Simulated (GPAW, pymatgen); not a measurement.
# Which functional gets the lattice constants of WSi₂ right?

WSi₂ (space group I4/mmm, No. 139), with a = 3.214 Å and c = 7.830 Å, as measured (the cell is taken from the Crystallography Open Database). The cell and the atoms were relaxed at zero pressure with three functionals in GPAW.

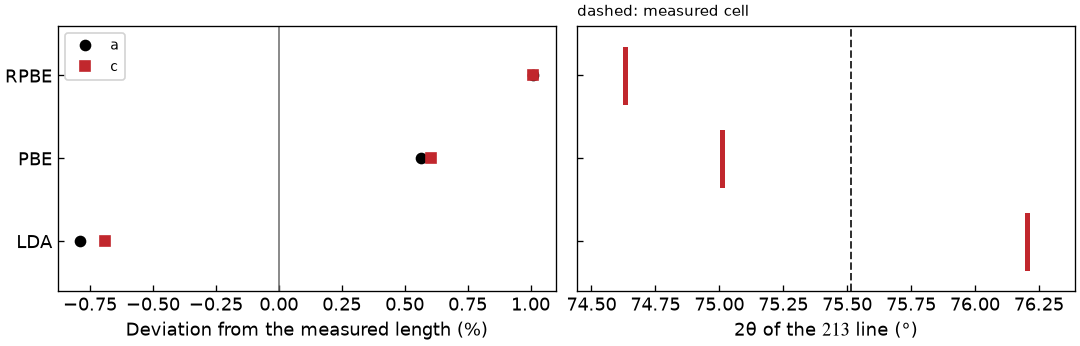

PBE comes closest to the measured volume (+1.7 %); LDA gives the smallest cell (−2.2 %) and RPBE the largest (+3.1 %). In a powder pattern that matters: with Cu Kα radiation (1.5418 Å) the (213) line stands at 75.52° for the measured cell and between 74.63° and 76.20° for the computed ones. The computed cells leave out thermal expansion and zero-point motion, which usually make a real cell slightly larger; the temperature of the measurement isn't recorded.

| functional | a (Å) | c (Å) | volume (%) |
| --- | --- | --- | --- |
| measured | 3.214 | 7.830 |  |
| LDA | 3.188 | 7.776 | −2.2 |
| PBE | 3.232 | 7.877 | +1.7 |
| RPBE | 3.246 | 7.909 | +3.1 |

Run times and hardware (Si2W), on shared hosts:

| program | run | level | atoms | k-mesh | cutoff | hardware | wall time |
| --- | --- | --- | --- | --- | --- | --- | --- |
| pymatgen | X-ray powder pattern | – | – | – | – | 4 threads of Arm Neoverse V2 | 1.2 s |
| GPAW | relaxation | LDA | 3 | 14×14×14 | 700 eV | 4 MPI ranks of Arm Neoverse V1 | 3.6 min |
| GPAW | relaxation | PBE | 3 | 14×14×14 | 700 eV | 4 MPI ranks of Arm Neoverse V1 | 3.7 min |
| GPAW | relaxation | RPBE | 3 | 14×14×14 | 700 eV | 4 MPI ranks of Arm Neoverse V1 | 4.9 min |
